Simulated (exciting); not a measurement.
Consider SnS, space group Fm-3m.

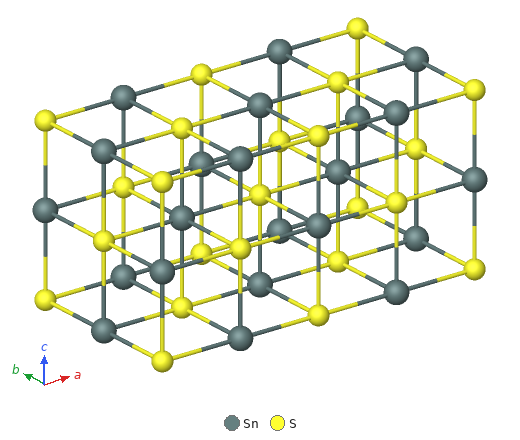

The structure (tin teal, sulfur yellow). 2×1×1 conventional cells are drawn. Some periodic images of atoms are drawn too.

```cif
data_structure
_symmetry_space_group_name_H-M 'P 1'
_symmetry_Int_Tables_number 1
_cell_length_a 4.1012
_cell_length_b 4.1012
_cell_length_c 4.1012
_cell_angle_alpha 60.000
_cell_angle_beta 60.000
_cell_angle_gamma 60.000
_cell_volume 48.78
loop_
_atom_site_label
_atom_site_type_symbol
_atom_site_fract_x
_atom_site_fract_y
_atom_site_fract_z
_atom_site_occupancy
Sn1 Sn 0.50000 0.50000 0.50000 1
S2 S 0.00000 0.00000 0.00000 1
```

Absorber: atom 1, with 6 S at 2.90 Å (octahedral, site symmetry m-3m). Method: exciting, all-electron LAPW+lo, LDA, exchange and screened direct term (singlet BSE), 4×4×4 shifted k points, 19 conduction bands, |G+q| up to 3 bohr⁻¹ (2 in the exchange term), full RPA screening with nempty = 41, Lorentzian half width 1.38 eV.

**Question.** What does the Sn L₃ spectrum look like, and is there a bound core exciton?

Bound core exciton? No bright one: the first bright state (over 5 % of the brightest) lies at 1.53 eV from the Kohn–Sham onset; weaker or dark states reach down to -0.23 eV. Maxima (height): 10.0 eV (0.92), 13.3 eV (1.00) and 17.7 eV (0.93).

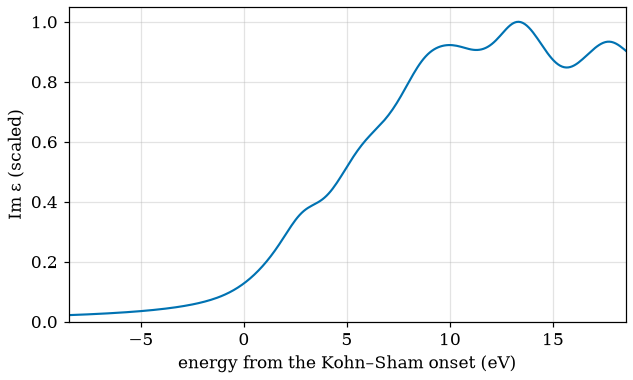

Energy from the Kohn–Sham onset, core level to the lowest empty state found on the meshes used; Im ε in relative units.

Binding energies aren't converged on 64 k points, and fine structure above the first lines is partly noise of the mesh. The kernel cutoff is low for a compact core orbital, so the effect of exchange is a lower bound. The zero comes from the shifted mesh, which comes near the band minimum without meeting it. The conduction states carry no spin here, so the exchange coupling to the spinor core hole is only partly held. This core level is treated alone, with no coupling to its spin–orbit partner. The structure is a published determination, not relaxed.

Wall times in the study that this comes from, which may hold more runs than are used here (exciting, LDA, LAPW, SnS, 2 atoms, k-mesh 4×4×4), all on 2 MPI ranks of Intel Xeon at 2.50GHz (Skylake/Cascade Lake), shared host:

| run | empty bands | runs | wall time |
| --- | --- | --- | --- |
| SCF | – | 2 | 26 to 28 s each |
| core-level BSE | 19 | 1 | 34 min |

Each time is that of one step. Some steps read the files of earlier runs, which need not all be listed here.

[Banner, clock and machine lines of the logs are left out without a mark of their own.]

[Logs are printed without paths, hosts, clocks, repeated set-up lines and the standing remarks that a program may print on its own settings, such as how far it seeks lower states.]

[Hosts, paths, dates, database ids (printed as entryN), source tags and the programs' standing remarks are cut or masked in the printed files.]
